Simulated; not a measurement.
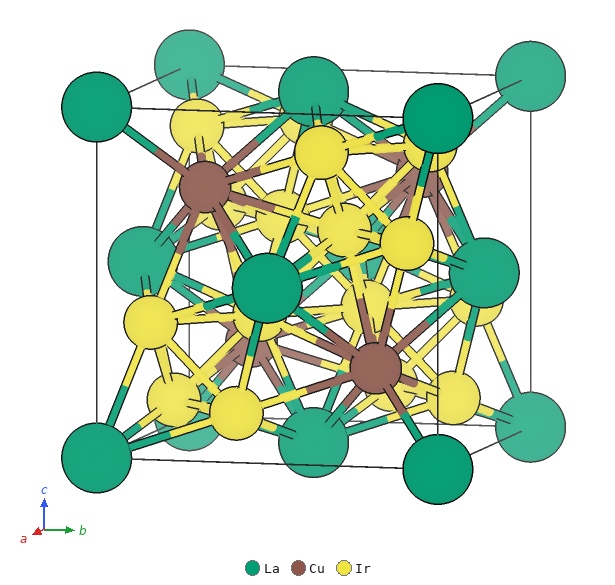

Structure drawing (ball-and-stick), viewed slightly off an axis. The edges of the conventional unit cell are marked. Cell: a = 7.53 Å, b = 7.53 Å, c = 7.53 Å, α = 90.00°, β = 90.00°, γ = 90.00°.

Starting structure: a structure type filled with these elements by a generator (whether the compound takes this form wasn't checked). Earlier steps of the study, as a rule a relaxation of our own, may have changed the cell and positions, so they can lie some per cent off the listed ones. A calculation with the program used it as input.

In words:

The stoichiometry is LaCuIr$_{4}$. The structure has F-43m (No. 216) symmetry and a face-centred cubic lattice. The cell comprises 4 formula units: 4 La, 4 Cu, 16 Ir. About every La there are twelve Ir and four Cu (about 3.1 Å to Ir, 3.3 Å to Cu). Cu bonds to twelve Ir and four La (about 3.1 Å to Ir, 3.3 Å to La). Ir is coordinated by six Ir, three La and three Cu (about 2.7 Å to Ir, 3.1 Å to La, 3.1 Å to Cu). The bonds build a three-dimensional framework.

The numbers come from DFT PBE, scalar-relativistic, plane waves, PAW, using a 420 eV plane-wave basis, k-points about 0.14 Å⁻¹ apart, Gaussian smearing of 0.1 eV, no spin polarisation.

Is the electronic structure metallic or gapped?

A metal: bands cross the Fermi level.

Give the Bader charge of each element.

La +1.52 e; Cu +0.31 e; Ir -0.46 e.

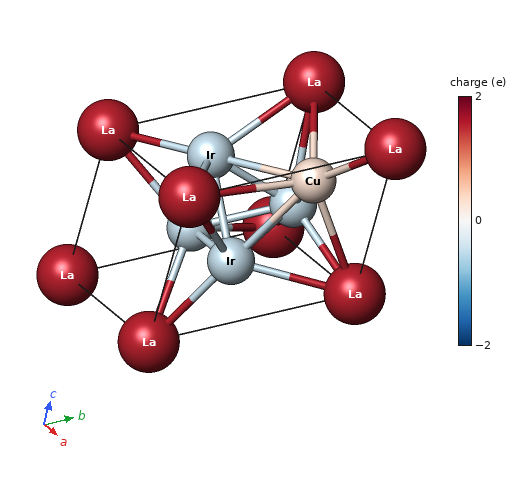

The atoms coloured by those charges. The run's cell of 6 atoms is drawn, so axes and origin can differ from the first picture.

Is the structure in equilibrium?

Yes. All forces vanish to within 0.01 eV/Å. The pressure is 0.0 GPa, close to zero.

Run time: the PBE single point behind this (6 atoms in its input) took 70 s of wall time on one thread of Intel Xeon 6975P-C (Granite Rapids), with a peak memory of 0.75 GiB. Command: `dft run input.yaml --threads 1 --pin off --max-ram 2560MiB --backend cpu --events-out ev --progress --plain --runs-dir out`. The host was shared, and the program was a development build.
